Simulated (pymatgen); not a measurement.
# Ba₂Fe₂S₂OF₂: X-ray and neutron lines compared

Ba₂Fe₂S₂OF₂ (space group I4/mmm, No. 139), a = 4.124 Å and c = 19.088 Å. The two patterns below are simulations from the same structure, for Cu Kα₁ radiation (1.5406 Å) and neutrons of 1.909 Å (without magnetic scattering). The axis d doesn’t depend on the wavelength, so lines of the same planes stand at the same place.

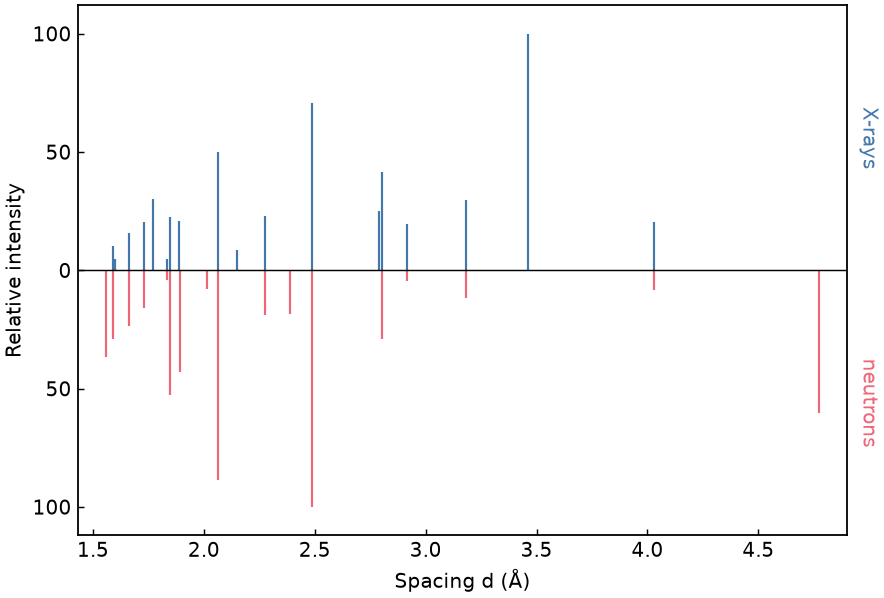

In the range that both cover, (103) (d = 3.461 Å) is the strongest line with X-rays and (114) (d = 2.488 Å) with neutrons. (200) goes from 50 % with X-rays to 89 % with neutrons. X-rays scatter from electrons, so Ba with 56 of them outweighs O with 8, and the atoms' scattering falls off towards small d. Neutrons scatter from nuclei, without such a fall-off, and with scattering lengths that have nothing to do with the number of electrons: 5.1 fm for Ba, 9.4 fm for Fe, 2.8 fm for S, 5.7 fm for F and 5.8 fm for O. Both patterns are scaled to their strongest line in the range shown, and some weak lines are left out.

Run times and hardware (pymatgen, Ba2Fe2S2OF2), all on 1 thread of Arm Neoverse V2, shared host:

| run | wall time |
| --- | --- |
| X-ray powder pattern | 1.2 s |
| neutron powder pattern | 1.2 s |
